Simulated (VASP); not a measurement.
# Geometry relaxation of Ta (part 1 of 2)

- system: Ta (Fm-3m, 1 atom in the cell)
- method: Kohn-Sham DFT of a periodic cell, PBE, VASP PAW PBE potentials, recommended, no spin polarisation (VASP 6.6.1)

The structure derives from an entry of the Crystallography Open Database.

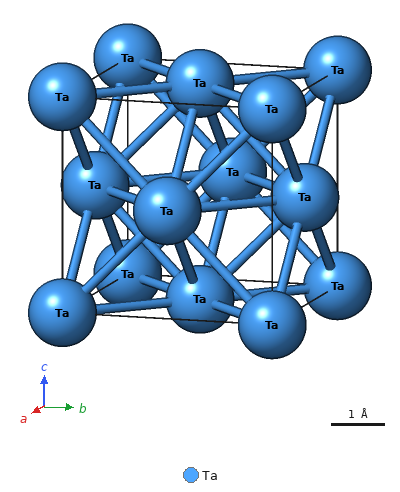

Fig. 1: The input geometry (ball-and-stick view of the cell 4 times as large as that of the calculation, set on its symmetry axes, seen slightly off an axis).

INCAR
```
SYSTEM = Ta
  PREC = Accurate
  ENCUT = 600
  EDIFF = 1E-7
  ISMEAR = 0
  SIGMA = 0.1
  LREAL = .False.
  LASPH = .True.
  NELM = 100
  ALGO = Normal
  ISIF = 3
  LWAVE = .False.
  LCHARG = .False.
  GGA = PE
  IBRION = 2
  NSW = 100
  EDIFFG = -0.005
```

KPOINTS
```
Automatic mesh
0
Gamma
  18 18 18
  0 0 0
```

POSCAR
```
Ta
1.0
    0.0000000000      2.1100000000      2.1100000000
    2.1100000000      0.0000000000      2.1100000000
    2.1100000000      2.1100000000      0.0000000000
Ta
1
Direct
    0.0000000000      0.0000000000      0.0000000000
```

Hardware: 1 thread of AMD EPYC (Zen 3), 1656 GiB of memory available, shared host.

Command:
```bash
cat potpaw_PBE.64/Ta_pv/POTCAR > POTCAR
mpirun -np 1 vasp_std > vasp.out
```

OSZICAR
```
N       E                     dE             d eps       ncg     rms          rms(c)
DAV:   1     0.527897083599E+02    0.52790E+02   -0.70930E+03  3510   0.130E+03
DAV:   2    -0.112472651332E+02   -0.64037E+02   -0.63262E+02  4501   0.263E+02
DAV:   3    -0.120768021088E+02   -0.82954E+00   -0.79528E+00  4351   0.291E+01
DAV:   4    -0.120829502607E+02   -0.61482E-02   -0.61256E-02  4129   0.191E+00
DAV:   5    -0.120829919847E+02   -0.41724E-04   -0.41721E-04  4033   0.128E-01    0.122E+01
DAV:   6    -0.116976222482E+02    0.38537E+00   -0.44777E-01  3632   0.808E+00    0.583E+00
DAV:   7    -0.115774522296E+02    0.12017E+00   -0.38230E-01  3727   0.701E+00    0.362E-01
DAV:   8    -0.115758545120E+02    0.15977E-02   -0.37629E-03  3725   0.814E-01    0.123E-01
DAV:   9    -0.115758262108E+02    0.28301E-04   -0.17084E-04  3836   0.156E-01    0.325E-02
DAV:  10    -0.115758201392E+02    0.60716E-05   -0.50767E-06  3794   0.324E-02    0.101E-02
DAV:  11    -0.115758210850E+02   -0.94579E-06   -0.29386E-07  3846   0.846E-03    0.601E-04
DAV:  12    -0.115758210500E+02    0.35051E-07   -0.23318E-09  1854   0.639E-04
   1 F= -.11575821E+02 E0= -.11572480E+02  d E =-.115758E+02
       N       E                     dE             d eps       ncg     rms          rms(c)
DAV:   1    -0.115793112175E+02   -0.34901E-02   -0.12515E-01  3560   0.517E+00    0.521E-01
DAV:   2    -0.115762157391E+02    0.30955E-02   -0.45058E-03  3568   0.832E-01    0.176E-01
DAV:   3    -0.115755478974E+02    0.66784E-03   -0.23226E-03  3726   0.570E-01    0.696E-02
DAV:   4    -0.115755571469E+02   -0.92494E-05   -0.26051E-05  3845   0.591E-02    0.738E-03
DAV:   5    -0.115755567836E+02    0.36327E-06   -0.27665E-06  3885   0.196E-02    0.407E-03
DAV:   6    -0.115755567852E+02   -0.16178E-08   -0.71807E-08  2182   0.356E-03
   2 F= -.11575557E+02 E0= -.11572242E+02  d E =0.264265E-03
       N       E                     dE             d eps       ncg     rms          rms(c)
DAV:   1    -0.115777077475E+02   -0.21510E-02   -0.60830E-02  3560   0.359E+00    0.365E-01
DAV:   2    -0.115761967224E+02    0.15110E-02   -0.21700E-03  3567   0.582E-01    0.123E-01
DAV:   3    -0.115758710770E+02    0.32565E-03   -0.11412E-03  3725   0.402E-01    0.496E-02
DAV:   4    -0.115758816618E+02   -0.10585E-04   -0.12691E-05  3844   0.414E-02    0.524E-03
DAV:   5    -0.115758818482E+02   -0.18644E-06   -0.15576E-06  3881   0.148E-02    0.287E-03
DAV:   6    -0.115758818167E+02    0.31554E-07   -0.38474E-08  1917   0.261E-03
   3 F= -.11575882E+02 E0= -.11572549E+02  d E =-.607667E-04
```

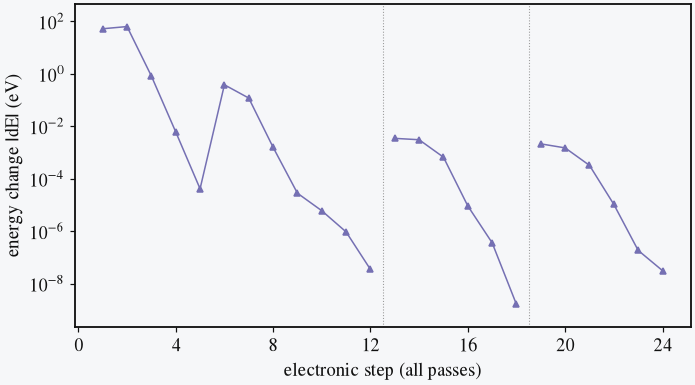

Fig. 2: Convergence of the self-consistent field: energy change |dE| against the electronic step. Each stretch between dotted lines is the SCF of one geometry step of a relaxation. The 3 ionic steps take 6 to 12 electronic steps each. The density is held fixed in the first few steps, and dE rises again when its update begins.

Parts of OUTCAR
```
SYSTEM = Ta
   PREC = Accurate
   ENCUT = 600
   EDIFF = 1E-7
   ISMEAR = 0
   LREAL = .False.
   LASPH = .True.
   NELM = 100
   ISIF = 3
   GGA = PE
   IBRION = 2
   NSW = 100
   EDIFFG = -0.005

 ion  position               nearest neighbor table
   1  0.000  0.000  0.000-

  LATTYP: Found a face centered cubic cell.
 ALAT       =     4.2200000000

  Lattice vectors:

 A1 = (   0.0000000000,   2.1100000000,   2.1100000000)
 A2 = (   2.1100000000,   0.0000000000,   2.1100000000)
 A3 = (   2.1100000000,   2.1100000000,   0.0000000000)

Analysis of symmetry for initial positions (statically):
=====================================================================
 Subroutine PRICEL returns:
 Original cell was already a primitive cell.

 Routine SETGRP: Setting up the symmetry group for a
 face centered cubic supercell.

 Subroutine GETGRP returns: Found 48 space group operations
 (whereof 48 operations were pure point group operations)
 out of a pool of 48 trial point group operations.

The static configuration has the point symmetry O_h .

Analysis of symmetry for dynamics (positions and initial velocities):
=====================================================================
 Subroutine PRICEL returns:
 Original cell was already a primitive cell.

 Routine SETGRP: Setting up the symmetry group for a
 face centered cubic supercell.

 Subroutine GETGRP returns: Found 48 space group operations
 (whereof 48 operations were pure point group operations)
 out of a pool of 48 trial point group operations.

The dynamic configuration has the point symmetry O_h .

 Subroutine INISYM returns: Found 48 space group operations
 (whereof 48 operations are pure point group operations),
 and found     1 'primitive' translations

----------------------------------------------------------------------------------------

                                     Primitive cell

  volume of cell :      18.7879

  direct lattice vectors                    reciprocal lattice vectors
     0.000000000  2.110000000  2.110000000    -0.236966825  0.236966825  0.236966825
     2.110000000  0.000000000  2.110000000     0.236966825 -0.236966825  0.236966825
     2.110000000  2.110000000  0.000000000     0.236966825  0.236966825 -0.236966825

  length of vectors
     2.983990617  2.983990617  2.983990617     0.410438580  0.410438580  0.410438580

  position of ions in fractional coordinates (direct lattice)
     0.000000000  0.000000000  0.000000000

  ion indices of the primitive-cell ions
   primitive index   ion index
                 1           1

----------------------------------------------------------------------------------------

 KPOINTS: Automatic mesh

Automatic generation of k-mesh.
 Grid dimensions read from file:
 generate k-points for:   18   18   18

 Generating k-lattice:

  Cartesian coordinates                     Fractional coordinates (reciprocal lattice)
    -0.013164824  0.013164824  0.013164824     0.055555556  0.000000000  0.000000000
     0.013164824 -0.013164824  0.013164824     0.000000000  0.055555556  0.000000000
     0.013164824  0.013164824 -0.013164824     0.000000000  0.000000000  0.055555556

  Length of vectors
     0.022802143  0.022802143  0.022802143

  Shift w.r.t. Gamma in fractional coordinates (k-lattice)
     0.000000000  0.000000000  0.000000000

 Subroutine IBZKPT returns following result:
 ===========================================

 Found    195 irreducible k-points:

 Following reciprocal coordinates:
            Coordinates               Weight
  0.000000  0.000000  0.000000      1.000000
  0.055556  0.000000  0.000000      8.000000
  0.111111  0.000000  0.000000      8.000000
  0.166667  0.000000  0.000000      8.000000
  0.222222  0.000000  0.000000      8.000000
  0.277778  0.000000  0.000000      8.000000
  0.333333  0.000000  0.000000      8.000000
  0.388889  0.000000  0.000000      8.000000
  0.444444  0.000000  0.000000      8.000000
  0.500000  0.000000  0.000000      4.000000
  0.055556  0.055556  0.000000      6.000000
  0.111111  0.055556  0.000000     24.000000
  0.166667  0.055556  0.000000     24.000000
  0.222222  0.055556  0.000000     24.000000
  0.277778  0.055556  0.000000     24.000000
  0.333333  0.055556  0.000000     24.000000
  0.388889  0.055556  0.000000     24.000000
  0.444444  0.055556  0.000000     24.000000
  0.500000  0.055556  0.000000     24.000000
 -0.444444  0.055556  0.000000     24.000000
 -0.388889  0.055556  0.000000     24.000000
 -0.333333  0.055556  0.000000     24.000000
 -0.277778  0.055556  0.000000     24.000000
 -0.222222  0.055556  0.000000     24.000000
 [... further k-points ...]
   k-points           NKPTS =    195   k-points in BZ     NKDIM =    195   number of bands    NBANDS=      9
   number of dos      NEDOS =    301   number of ions     NIONS =      1
   total plane-waves  NPLWV =  13824
   dimension x,y,z NGX =    24 NGY =   24 NGZ =   24
   dimension x,y,z NGXF=    48 NGYF=   48 NGZF=   48
   ions per type =               1
   NGX,Y,Z   is equivalent  to a cutoff of  13.37, 13.37, 13.37 a.u.
   NGXF,Y,Z  is equivalent  to a cutoff of  26.74, 26.74, 26.74 a.u.
 SYSTEM =  Ta
   PREC   = accura    normal or accurate (medium, high low for compatibility)
   ISTART =      0    job   : 0-new  1-cont  2-samecut
   ICHARG =      2    charge: 1-file 2-atom 10-const
   ISPIN  =      1    spin polarized calculation?
   LNONCOLLINEAR =      F non collinear calculations
   LSORBIT =      F    spin-orbit coupling
   LASPH  =      T    aspherical Exc in radial PAW
   ENCUT  =  600.0 eV  44.10 Ry    6.64 a.u.   5.96  5.96  5.96*2*pi/ulx,y,z
   NELM   =    100;   NELMIN=  2; NELMDL= -5     # of ELM steps
   EDIFF  = 0.1E-06   stopping-criterion for ELM
   LREAL  =      F    real-space projection
   EDIFFG = -.5E-02   stopping-criterion for IOM
   NSW    =    100    number of steps for IOM
   IBRION =      2    ionic relax: 0-MD 1-quasi-New 2-CG
   NFREE  =      1    steps in history (QN), initial steepest desc. (CG)
   ISIF   =      3    stress and relaxation
   ISYM   =      2    0-nonsym 1-usesym 2-fastsym
   POTIM  = 0.5000    time-step for ionic-motion
   TEBEG  =    0.0;   TEEND  =   0.0 temperature during run
   PSTRESS=    0.0 pullay stress
   NELECT =      11.0000    total number of electrons
   NUPDOWN=      -1.0000    fix difference up-down
   EMIN   =  10.00;   EMAX   =-10.00  energy-range for DOS
   EFERMI =   0.00;   METHOD = LEGACY
   ISMEAR =     0;   SIGMA  =   0.10  broadening in eV -4-tet -1-fermi 0-gaus
   EFERMI_NEDOS =   21; number of points for ismear=-14 and -15
   IALGO  =     38    algorithm
   IMIX   =      4    mixing-type and parameters
     AMIX     =   0.40;   BMIX     =  1.00
     AMIX_MAG =   1.60;   BMIX_MAG =  1.00
  volume/ion in A,a.u.               =      18.79       126.79
  Fermi-wavevector in a.u.,A,eV,Ry     =   1.369556  2.588086 25.520242  1.875685
  Thomas-Fermi vector in A             =   2.495421
   LORBIT       =      0    0 simple, 1 ext, 2 COOP (PROOUT), +10 PAW based schemes
   GGA     = PE    functional components
   LHFCALC =     F    Hartree Fock is set to
   AEXX    =    0.0000 exact exchange contribution
   IVDW    =     0    specifies the selected vdW correction
   LEPSILON=     F    determine dielectric tensor
   LRPA    =     F    only Hartree local field effects (RPA)
 conjugate gradient relaxation of ions
 non-spin polarized calculation
 Gauss-broadening in eV      SIGMA  =   0.10
  energy-cutoff  :      600.00
  volume of cell :       18.79
 maximum number of plane-waves:       640
   NGX = 11   NGY = 11   NGZ = 11

--------------------------------------- Ionic step        1  -------------------------------------------

 number of electron      11.0000001 magnetization
```

Cost: the PBE cell relaxation behind this needed 47 s of wall time on one MPI rank of AMD EPYC 7R13 (Zen 3). The machine was shared, so the time is rough.
